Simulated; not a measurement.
# TaN: Ga on a Ta site, part 2 of 3

Aim: put Ga on a Ta site into a supercell of TaN (P-6m2 host), relax it, and see where its spin, its levels and any extra charge sit.

DFT PBE, scalar-relativistic, plane waves, PAW. Earlier steps stand in the parts before.

## (4) The neutral defect

Input file input.yaml:

```yaml
crystal:
  lattice:
    - [8.814, 0.0, 0.0]
    - [-4.407, 7.633148, 0.0]
    - [0.0, 0.0, 8.649]
  atoms:
    - { symbol: Ga, position: [0.1111172849, 0.222456007, 0.1662354532], spin: 0.2 }
    - { symbol: Ta, position: [0.1110642276, 0.2223855259, 0.4988956185] }
    - { symbol: Ta, position: [0.1110499629, 0.2223962893, 0.8335943726] }
    - { symbol: Ta, position: [0.1102419626, 0.5525482622, 0.1662499591] }
    - { symbol: Ta, position: [0.1102340621, 0.5557173039, 0.4998045137] }
    - { symbol: Ta, position: [0.1102342101, 0.5557222046, 0.8326945394] }
    - { symbol: Ta, position: [0.1102434979, 0.8914479617, 0.166251523] }
    - { symbol: Ta, position: [0.1102291076, 0.8882366686, 0.4997998059] }
    - { symbol: Ta, position: [0.1102264421, 0.8882389015, 0.8326967647] }
    - { symbol: Ta, position: [0.4420474152, 0.2232477307, 0.1662531617] }
    - { symbol: Ta, position: [0.4452304846, 0.2232375601, 0.4998049124] }
    - { symbol: Ta, position: [0.4452207755, 0.2232309964, 0.8326873032] }
    - { symbol: Ta, position: [0.4420489966, 0.5525444512, 0.1662446809] }
    - { symbol: Ta, position: [0.4452211116, 0.5557227543, 0.499803382] }
    - { symbol: Ta, position: [0.4452176842, 0.5557200819, 0.8326823793] }
    - { symbol: Ta, position: [0.4444184337, 0.8890763731, 0.1662398475] }
    - { symbol: Ta, position: [0.4444052672, 0.8890709255, 0.4995166455] }
    - { symbol: Ta, position: [0.4444072911, 0.8890760551, 0.8329647695] }
    - { symbol: Ta, position: [0.780961833, 0.2232487322, 0.1662441247] }
    - { symbol: Ta, position: [0.7777375447, 0.223232442, 0.4998025371] }
    - { symbol: Ta, position: [0.777731405, 0.223231722, 0.83269286] }
    - { symbol: Ta, position: [0.7777449296, 0.5557467591, 0.1662532369] }
    - { symbol: Ta, position: [0.7777361012, 0.5557369342, 0.4996245335] }
    - { symbol: Ta, position: [0.7777323479, 0.5557345, 0.8328829593] }
    - { symbol: Ta, position: [0.780957135, 0.8914471159, 0.1662458451] }
    - { symbol: Ta, position: [0.7777443908, 0.8882398034, 0.4997958283] }
    - { symbol: Ta, position: [0.7777449078, 0.888235728, 0.8326882679] }
    - { symbol: "N", position: [-0.0039532337, -0.0076318285, -0.0106096581], spin: 0.2 }
    - { symbol: "N", position: [-0.0039615416, -0.0076389268, 0.3431075455], spin: 0.2 }
    - { symbol: "N", position: [-3.15437e-05, 0.0002058963, 0.6662370808] }
    - { symbol: "N", position: [-0.0039602834, 0.3374042444, -0.0106194313], spin: 0.2 }
    - { symbol: "N", position: [-0.0039371148, 0.3374006062, 0.3431071342], spin: 0.2 }
    - { symbol: "N", position: [-3.1369e-05, 0.3334983262, 0.6662526895] }
    - { symbol: "N", position: [0.0007204493, 0.6672314559, 0.000615448] }
    - { symbol: "N", position: [0.0007274267, 0.6672252401, 0.3318815231] }
    - { symbol: "N", position: [-4.82017e-05, 0.6668445395, 0.6662491398] }
    - { symbol: "N", position: [0.332978718, 0.0005080237, 0.0003432898] }
    - { symbol: "N", position: [0.3329779274, 0.0005012076, 0.3321407952] }
    - { symbol: "N", position: [0.3333907046, 8.05483e-05, 0.6662390864] }
    - { symbol: "N", position: [0.3410730613, 0.337415239, -0.0106242151], spin: 0.2 }
    - { symbol: "N", position: [0.3410952008, 0.3374257064, 0.3431229281], spin: 0.2 }
    - { symbol: "N", position: [0.3332675953, 0.3334972675, 0.666248255] }
    - { symbol: "N", position: [0.3329890619, 0.6662240955, 0.0003404155] }
    - { symbol: "N", position: [0.3329847248, 0.666224858, 0.3321491649] }
    - { symbol: "N", position: [0.3334011999, 0.6670649199, 0.6662458569] }
    - { symbol: "N", position: [0.6672647657, 0.0005026191, 0.0003340412] }
    - { symbol: "N", position: [0.6672609404, 0.0004998131, 0.3321456864] }
    - { symbol: "N", position: [0.6664226645, 7.58551e-05, 0.6662448372] }
    - { symbol: "N", position: [0.6662383874, 0.3327460564, 0.0006174948] }
    - { symbol: "N", position: [0.6662419705, 0.3327379749, 0.3318732481] }
    - { symbol: "N", position: [0.6666262539, 0.3335273309, 0.6662478171] }
    - { symbol: "N", position: [0.6662289939, 0.6672279699, 0.0006130382] }
    - { symbol: "N", position: [0.6662337555, 0.6672295505, 0.3318812187] }
    - { symbol: "N", position: [0.6666283173, 0.6668382065, 0.6662466996] }
magnetization:
  spin_polarized: true
basis:
  ecutwfc: 420
  fft_grid_basis: typed
kpoints:
  mp_grid: { grid: [3, 3, 2] }
hamiltonian:
  xc: pbe
  pseudopotentials: { kind: paw }
scf:
  occupations: { method: gaussian, width: 0.05 }
output:
  forces: true
  stress: false
  eigenvalues: true
  bader: true
  write_density: true
  volumetric_format: npy
  populations: true
```

Started as:

```bash
$ dft run input.yaml --threads 8 --pin off --max-ram 16384MiB --backend cpu --events-out ev --progress --plain --runs-dir out
```

Standard output:

```text
Warning: at least one further symmetry operation maps every atom of the structure, as the run holds it, onto an atom to within 2.54e-5 (fractional), and is not used: no operation is sought that the atoms, as the run holds them, miss by more than 2.00e-5, twice crystal.symmetry.tolerance (1.0e-5). The run uses 1 unitary operations. The run imposes no operation that its atoms and lattice do not hold. Figures that only the operations left out would make equal are not made equal, and some can differ by far more than the structure misses those operations by: interpolated phonon frequencies and what the tetrahedron methods give by atom among them (crystal.symmetry.tolerance lists what is known). If the more symmetric structure is meant (of a frozen-density pass: in the run whose state it reads), write the positions to more decimals or symmetrise them. If the atoms are displaced on purpose, the operation is rightly left out
Warning: RAYON_NUM_THREADS=8 ignored (pool sized by the plan → 8); use --threads N
[... 10 set-up lines as earlier in the session ...]
Crystal: 54 atoms, lattice volume = 581.892 Å³
Basis set: ecut = 420 eV, 11435 PW (Γ), exchange–correlation on 120×120×120 points (8 copies of the dense FFT grid, shifted against one another)
Bands: 298, of which v1, the nominal top of the filled ones, is band 243 counted from 1 (242 counted from 0)
[... 2 set-up lines as earlier in the session ...]
Magnetic group: BNS 1.1 (UNI 1), of the structure as read, at distance tolerance 8.3e-5 Å
k-points: 10 of 18 (time reversal used)
[... 7 set-up lines as earlier in the session ...]
Initial density: superposition of atomic densities (chi_scale 0.1, normalization cell, long waves kept (reshape's long-wave potential 0.07 eV rms))
Starting moments: Σ|m| = 1.4 μB on 7 of 54 sites
[... 2 set-up lines as earlier in the session ...]
SCF iter   1: F=—  HF=-272428.307954 eV  |F-HF|=—  |Δ(HF+E_count)|=         —  Δρ=2.79e-2 (↑2.79e-2 ↓2.57e-2)  dr2=2.33e1  dr2_m=1.05e-1  M=0.117 μB ∫|m|=0.236 μB  β_m=0.30  ethr=3.10e-3  ⟨swp⟩=6.0  Hψ=21739  notcnv=0  defer=411
Mixer restart at iter 1: flushing history
preconditioner: auto → Kerker (q_TF=auto, 2.648 Å⁻¹)  [metal: Δε(μ)=0.025 eV  Ē_g=10.025 eV  σ=0.050 eV  W_gap=0.26  n_scr=198 (ndim 8)  ℏωp=25.7 eV  f_vac=0.000  D(μ)=12.59/eV (n_scr^D=70)]
spin=Collinear: Kerker preconditioning applied to the charge; magnetization (m = ρ↑ − ρ↓) channel mixes plain (no charge-response kernel on spin).
SCF iter   2: F=—  HF=-272433.616830 eV  |F-HF|=—  |Δ(HF+E_count)|=    5.31e0  Δρ=1.98e-2 (↑1.98e-2 ↓1.93e-2)  dr2=1.08e1  dr2_m=5.62e-2  M=0.093 μB ∫|m|=0.191 μB  β_m=0.60  ethr=3.10e-3  ⟨swp⟩=1.3  Hψ=6867  notcnv=0  defer=454
[... 7 lines left out ...]
SCF iter  10: F=—  HF=-272447.018587 eV  |F-HF|=—  |Δ(HF+E_count)|=   4.30e-7  Δρ=5.98e-6 (↑5.98e-6 ↓5.95e-6)  dr2=1.01e-6  dr2_m=6.41e-11  M=-0.000 μB ∫|m|=0.000 μB  β_m=0.89  ethr=1.16e-9  ⟨swp⟩=2.0  Hψ=8606  notcnv=0  defer=964
SCF iter  11: F=—  HF=-272447.018587 eV  |F-HF|=—  |Δ(HF+E_count)|=   1.60e-7  Δρ=2.00e-6 (↑2.00e-6 ↓2.00e-6)  dr2=1.97e-7  dr2_m=5.61e-12  M=-0.000 μB ∫|m|=0.000 μB  β_m=0.92  ethr=2.09e-10  ⟨swp⟩=2.0  Hψ=8726  notcnv=0  defer=964
SCF iter  12: F=-272447.018587 eV  HF=-272447.018587 eV  |F-HF|=1.88e-8  |Δ(HF+E_count)|=   1.82e-8  Δρ=7.07e-7 (↑7.07e-7 ↓7.01e-7)  dr2=2.43e-8  dr2_m=1.21e-12  M=-0.000 μB ∫|m|=0.000 μB  ethr=2.06e-11  ⟨swp⟩=12.1  Hψ=28805  notcnv=0
SCF 1 converged in 12 iterations: F = -272447.018587 eV  dr2 = 2.43e-8
WARN: the starting moments were not kept: the SCF closed with an absolute magnetisation of 4.3e-6 μB, where they sum to 1.4 μB in size (7 sites). That is at most 0.1 of that sum. Measured as dr2_m measures the in/out step, that magnetisation stands 3.7e-13 eV from none, at or under the dr2_threshold of 1.0e-7 eV: it is no larger than a step whose dr2_m would equal this threshold. The system may hold no moment; this SCF shows only that its start led to no more than that. To try another start: raise the starting moments (crystal.atoms[].spin, magnetization.per_species, magnetization.initial_magnetization, or on a non-collinear deck that types none of these the spinor_matrix: blocks that start its atoms; where the total moment is fixed, keep their sum and leave initial_magnetization as it is; typed ones take the place of any that the run laid by itself, positive ones on a crystal's lanthanoids without a Hubbard term where scf.initial_density.shell_occupations: [] is typed) or, if the notice of its spin-set hold's release reads "site moments contracting" or "site moments show no strong build", lengthen the hold (scf.mixing.spin_hold: { on: { confirm: 4 } }). Each may lead to a state that holds a moment. A second SCF, from the converged charge density, with the starting moments and any scf.initial_density.shell_occupations laid on it anew, would have followed, and was not run: the deck does not ask for one (magnetization.retry_lost_moments is false, the default). To let it run, set magnetization.retry_lost_moments: true and run the deck again, where that key's refused combinations let it; where memory then withholds it, that run's warning says so.
SCF converged after 12 iterations
Magnetization: -0.0000 μB (243.0000 up, 243.0000 down)
Absolute magnetization: 0.0000 μB (∫|ρ↑−ρ↓|, with the PAW one-centre terms)
Spin contamination: 0.0000 ħ² per cell (⟨S²⟩ above its minimum at these occupations)
Per-site moments (μB) at R_I (Å): [(-3.228941255344919e-8, 0.9604155272464476), (-1.3477490218278212e-7, 0.9129382678153762), (-1.2757961436147714e-7, 0.9129377403987099), (-7.495406527713206e-8, 0.9177563471224606), (3.3266552444970506e-9, 0.8862280674266371), (-2.9627069125310437e-9, 0.886207306921993), (-7.063421092489795e-8, 0.9177137319846304), (3.71136182044533e-9, 0.8862140472334046), (4.008778534965324e-9, 0.8862014991986874), (-8.387979137020589e-8, 0.9177387276939716), (7.371031155842894e-10, 0.8862108773026994), (4.4959143289102835e-10, 0.8862457130110933), (-7.599726307308447e-8, 0.9177604837579434), (2.5552309697892885e-10, 0.886142716885681), (-8.9711941376245e-11, 0.8861897951932143), (8.907247630056122e-8, 0.9179733725278344), (6.398178034188046e-9, 0.9178627569818659), (4.309586856369494e-9, 0.9178512461243514), (-7.830482783204677e-8, 0.9177772950111145), (2.1420614434009355e-9, 0.8862441748185866), (3.5129306618191536e-9, 0.8861862309867929), (-7.561458421003414e-9, 0.917672386218184), (-1.9997046410545383e-8, 0.918102427227265), (-2.7916349729815607e-8, 0.9181278800868126), (-8.025437021452031e-8, 0.917773109243353), (4.4720475467779956e-9, 0.8861532891732937), (1.1392663205968903e-9, 0.886202810609826), (8.538864334867906e-8, 0.8862014991986874), (9.16045799129017e-8, 0.8861532891732937), (6.364970360599145e-9, 0.917725924986062), (8.624614859547794e-8, 0.8861862309867929), (9.13241054366619e-8, 0.8862280674266371), (7.0569534024988605e-9, 0.9177267653631331), (-6.55789223438591e-9, 0.9176774083665789), (-4.857885547295435e-9, 0.917672386218184), (8.196573029652183e-9, 0.9157449872938782), (-3.448169767893971e-9, 0.9177590486720499), (-3.7501283387740706e-9, 0.9177137319846304), (7.863401413785539e-9, 0.917890694070064), (8.650010646555156e-8, 0.8861897951932143), (9.836983616927079e-8, 0.886142716885681), (3.0104545623712048e-9, 0.9177062835541716), (-4.296440866759398e-9, 0.9177604837579434), (-3.8392255144147666e-9, 0.9177563471224606), (7.0172215778300926e-9, 0.9178512461243514), (-1.1256028598051309e-8, 0.9177900701078189), (-6.224899938391032e-9, 0.917773109243353), (8.314117110927456e-9, 0.9178637628003232), (-5.682280699554991e-9, 0.9177333765126267), (-5.7068317273831015e-9, 0.9177167083124221), (4.901967846895406e-9, 0.9157387698592717), (-8.75415748162354e-9, 0.9177350448948296), (-8.632560794115488e-9, 0.9176993149740689), (6.43203590898038e-9, 0.915739940654831)]
Free energy (F): -272447.018587 eV
Harris-Foulkes:  -272447.018587 eV  (|F-HF|=1.88e-8)
Internal energy: -272447.013050 eV  (E = F + TS)
E sigma→0 (E₀):  -272447.015819 eV
Entropy (-TS):   -0.005537 eV (-0.103 meV/atom)
Fermi energy:    19.687470 eV
--- Per-component energies (eV) ---
  E_band       = -1340.572513
  E_kinetic    = 13240.917384
  E_local      = -17490.785652  (includes V_loc(G=0)·N_el)
  E_nonlocal   = 2027.989664
  E_hartree    = 6124.200704
  E_xc         = -7411.770906
  E_vxc        = -7481.376859  (∫ρ·V_xc dr)
  E_paw        = -223749.669736  (= ΣΔE_a)
  E_vpaw       = -3885.726918  (= ΣTr[D̂ρ^β])
  E_aug_tail   = 0.005361  (compensation charges beyond the density's cutoff)
  E_ewald      = -45187.899869
  E_smearing   = -0.005537  (= −TS)
  E_closure    = 0.000000  (closes the sum)
  Σ components = -272447.018587   (vs F -272447.018587, Δ=0.00e0)
--- Forces (eV/Å), atoms counted from 1 ---
  atom   1  Ga    -0.00024155    -0.00112279     0.00031479
  atom   2  Ta    -0.00103996     0.00221086     0.02521010
  atom   3  Ta     0.00237322    -0.00020868    -0.02521675
  atom   4  Ta     0.00333465    -0.00355235    -0.00087154
  atom   5  Ta    -0.00299682    -0.00086093    -0.00214469
  atom   6  Ta    -0.00332503    -0.00063486     0.00144235
  atom   7  Ta    -0.00143969     0.00264553    -0.00104612
  atom   8  Ta    -0.00194259    -0.00070671    -0.00137228
  atom   9  Ta    -0.00165832    -0.00038945     0.00044443
  atom  10  Ta    -0.00401989    -0.00138816    -0.00184935
  atom  11  Ta    -0.00098694     0.00284307    -0.00270515
  atom  12  Ta    -0.00122976     0.00424454     0.00343935
  atom  13  Ta    -0.00403576    -0.00286732     0.00027300
  atom  14  Ta     0.00336654    -0.00062615    -0.00176128
  atom  15  Ta     0.00326304    -0.00068404     0.00362622
  atom  16  Ta    -0.00173034     0.00028069     0.00053929
  atom  17  Ta    -0.00059785    -0.00005082     0.00671286
  atom  18  Ta    -0.00066467    -0.00107438    -0.00552954
  atom  19  Ta     0.00069908    -0.00191876     0.00045410
  atom  20  Ta     0.00211080     0.00386086    -0.00208628
  atom  21  Ta     0.00169937     0.00382844     0.00074397
  atom  22  Ta    -0.00054309    -0.00187550    -0.00099895
  atom  23  Ta     0.00027432    -0.00089642    -0.00041014
  atom  24  Ta    -0.00008392    -0.00020694    -0.00200080
  atom  25  Ta    -0.00081667     0.00256543    -0.00052223
  atom  26  Ta     0.00165278    -0.00163427    -0.00032920
  atom  27  Ta     0.00137000    -0.00061609     0.00197287
  atom  28  N      0.00059935    -0.02104117     0.01626756
  atom  29  N      0.00200142    -0.02078146    -0.01711361
  atom  30  N      0.00018798    -0.00652253     0.00128859
  atom  31  N     -0.01774018     0.01257773     0.01793534
  atom  32  N     -0.02004582     0.01222296    -0.01686985
  atom  33  N     -0.00526873     0.00258622    -0.00095412
  atom  34  N     -0.00327883    -0.00219710     0.00219318
  atom  35  N     -0.00439084    -0.00182998    -0.00159226
  atom  36  N      0.00186654     0.00045898     0.00016116
  atom  37  N      0.00311691    -0.00234417     0.00476244
  atom  38  N      0.00307387    -0.00169706    -0.00363197
  atom  39  N      0.00248939    -0.00186920     0.00079041
  atom  40  N      0.02102252     0.01047026     0.01829064
  atom  41  N      0.01988104     0.00951165    -0.01915879
  atom  42  N      0.00395888     0.00267302    -0.00039517
  atom  43  N     -0.00107027     0.00257740     0.00482380
  atom  44  N     -0.00023272     0.00236052    -0.00486839
  atom  45  N     -0.00035251     0.00102158    -0.00018376
  atom  46  N     -0.00263631    -0.00202976     0.00559598
  atom  47  N     -0.00233664    -0.00154384    -0.00460906
  atom  48  N     -0.00268487    -0.00118867    -0.00022429
  atom  49  N     -0.00004171     0.00519622     0.00187268
  atom  50  N     -0.00012254     0.00617591    -0.00076063
  atom  51  N      0.00048700    -0.00276818     0.00011942
  atom  52  N      0.00560065    -0.00214513     0.00189359
  atom  53  N      0.00530985    -0.00226127    -0.00191827
  atom  54  N     -0.00218414     0.00122134    -0.00004318
  max |Σ_I F_I| component: 9.35e-7 eV/Å
--- Band table (eV; the first three rows and the last of 20) ---
[... 4 lines left out ...]
--- Löwdin populations: 54 sites ---
  site symbol       q [e]    m [muB]
     0     Ga     12.8668    -0.0000
     1     Ta     12.1757    -0.0000
     2     Ta     12.1757    -0.0000
     3     Ta     12.1833    -0.0000
     4     Ta     12.2215    -0.0000
     5     Ta     12.2215    -0.0000
     6     Ta     12.1832    -0.0000
     7     Ta     12.2215    -0.0000
     8     Ta     12.2215     0.0000
     9     Ta     12.1832    -0.0000
    10     Ta     12.2215    -0.0000
    11     Ta     12.2215    -0.0000
    12     Ta     12.1832    -0.0000
    13     Ta     12.2215    -0.0000
    14     Ta     12.2214    -0.0000
    15     Ta     12.1849     0.0000
    16     Ta     12.2329     0.0000
    17     Ta     12.2329     0.0000
    18     Ta     12.1832    -0.0000
    19     Ta     12.2215    -0.0000
    20     Ta     12.2215     0.0000
    21     Ta     12.1945    -0.0000
    22     Ta     12.2363    -0.0000
    23     Ta     12.2363    -0.0000
    24     Ta     12.1832    -0.0000
    25     Ta     12.2215     0.0000
    26     Ta     12.2215    -0.0000
    27      N      5.6700     0.0000
    28      N      5.6700     0.0000
    29      N      5.6859     0.0000
    30      N      5.6700     0.0000
    31      N      5.6700     0.0000
    32      N      5.6859     0.0000
    33      N      5.6777    -0.0000
    34      N      5.6777    -0.0000
    35      N      5.6831     0.0000
    36      N      5.6875    -0.0000
    37      N      5.6875    -0.0000
    38      N      5.6937     0.0000
    39      N      5.6700     0.0000
    40      N      5.6700     0.0000
    41      N      5.6859     0.0000
    42      N      5.6875    -0.0000
    43      N      5.6875    -0.0000
    44      N      5.6937     0.0000
    45      N      5.6875    -0.0000
    46      N      5.6875    -0.0000
    47      N      5.6937     0.0000
    48      N      5.6777    -0.0000
    49      N      5.6777    -0.0000
    50      N      5.6831     0.0000
    51      N      5.6777    -0.0000
    52      N      5.6777    -0.0000
    53      N      5.6831     0.0000
  spilling = 0.004749 (of n_electrons = 486.000000)
--- Bader charges: 54 sites ---
  site symbol  charge [e]  shift [e]    m [muB]
     0     Ga      0.8650     0.0000     0.0000
     1     Ta      1.6770     0.0016     0.0000
     2     Ta      1.6770     0.0016     0.0000
     3     Ta      1.6254     0.0020     0.0000
     4     Ta      1.6277     0.0014     0.0000
     5     Ta      1.6276     0.0014     0.0000
     6     Ta      1.6256     0.0020     0.0000
     7     Ta      1.6277     0.0014     0.0000
     8     Ta      1.6276     0.0014     0.0000
     9     Ta      1.6256     0.0020     0.0000
    10     Ta      1.6277     0.0014     0.0000
    11     Ta      1.6277     0.0014     0.0000
    12     Ta      1.6256     0.0020     0.0000
    13     Ta      1.6277     0.0014     0.0000
    14     Ta      1.6278     0.0014     0.0000
    15     Ta      1.6526     0.0018     0.0000
    16     Ta      1.5894     0.0019     0.0000
    17     Ta      1.5894     0.0019     0.0000
    18     Ta      1.6256     0.0020     0.0000
    19     Ta      1.6277     0.0014     0.0000
    20     Ta      1.6278     0.0014     0.0000
    21     Ta      1.6532     0.0018     0.0000
    22     Ta      1.5586     0.0019     0.0000
    23     Ta      1.5586     0.0019     0.0000
    24     Ta      1.6256     0.0020     0.0000
    25     Ta      1.6278     0.0014     0.0000
    26     Ta      1.6277     0.0014     0.0000
    27      N     -1.5855     0.0008     0.0000
    28      N     -1.5855     0.0008     0.0000
    29      N     -1.5983     0.0018     0.0000
    30      N     -1.5855     0.0008     0.0000
    31      N     -1.5855     0.0008     0.0000
    32      N     -1.5983     0.0018     0.0000
    33      N     -1.5913     0.0019     0.0000
    34      N     -1.5913     0.0019     0.0000
    35      N     -1.6033     0.0017     0.0000
    36      N     -1.6040     0.0019     0.0000
    37      N     -1.6040     0.0019     0.0000
    38      N     -1.6056     0.0019     0.0000
    39      N     -1.5855     0.0008     0.0000
    40      N     -1.5855     0.0008     0.0000
    41      N     -1.5983     0.0018     0.0000
    42      N     -1.6040     0.0019     0.0000
    43      N     -1.6040     0.0019     0.0000
    44      N     -1.6056     0.0019     0.0000
    45      N     -1.6040     0.0019     0.0000
    46      N     -1.6040     0.0019     0.0000
    47      N     -1.6056     0.0019     0.0000
    48      N     -1.5913     0.0019     0.0000
    49      N     -1.5913     0.0019     0.0000
    50      N     -1.6033     0.0017     0.0000
    51      N     -1.5913     0.0019     0.0000
    52      N     -1.5913     0.0019     0.0000
    53      N     -1.6033     0.0017     0.0000
  estimated error of the sums over rays = 9.7e-4 e
```

Wall time 5 min (8 threads of Arm Neoverse V1, shared host); peak memory 7.4 GiB.

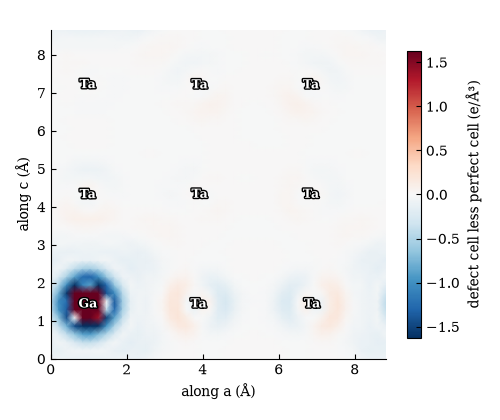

Density of the defect cell less that of the perfect one in a lattice plane of the grid's cell (edges 8.81 and 8.65 Å, at 0.222 of the third edge), which holds Ga and Ta; moved atoms show as pairs of gain and loss.

(Continued in part 3 of 3.)
